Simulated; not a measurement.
# Neighbours in KBr, shell by shell

KBr, cubic, space group Fm3̄m (No. 225); a = 6.375 Å. Cell and atoms were relaxed with LDA.

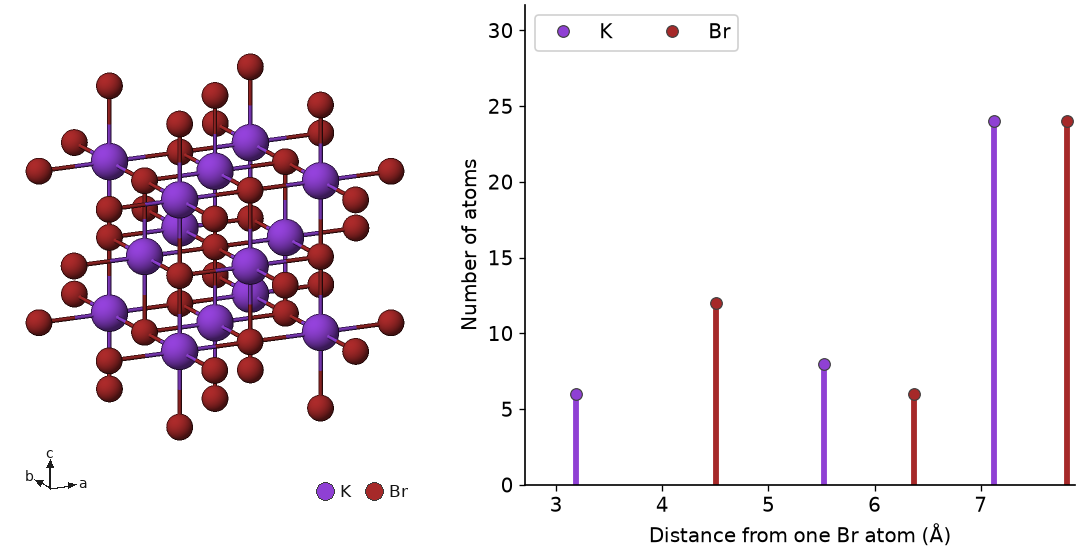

Counting outward from one Br, the atoms come in shells: 6 K at 3.19 Å, 12 Br at 4.51 Å, 8 K at 5.52 Å and 6 Br at 6.38 Å. A pair distribution function has its peaks at these distances, each broadened by the atoms' motion. The nearest other Br atoms lie 4.51 Å away, 1.41 times as far as the first shell.

| distance (Å) | element | atoms |
| --- | --- | --- |
| 3.188 | K | 6 |
| 4.508 | Br | 12 |
| 5.521 | K | 8 |
| 6.375 | Br | 6 |
| 7.128 | K | 24 |
| 7.808 | Br | 24 |

The run (cell relaxation, LDA, KBr, 2 atoms, k-mesh 6×6×6, cutoff 420 eV) took 0.43 s on 4 threads of Intel Xeon 6975P-C (Granite Rapids), shared host.
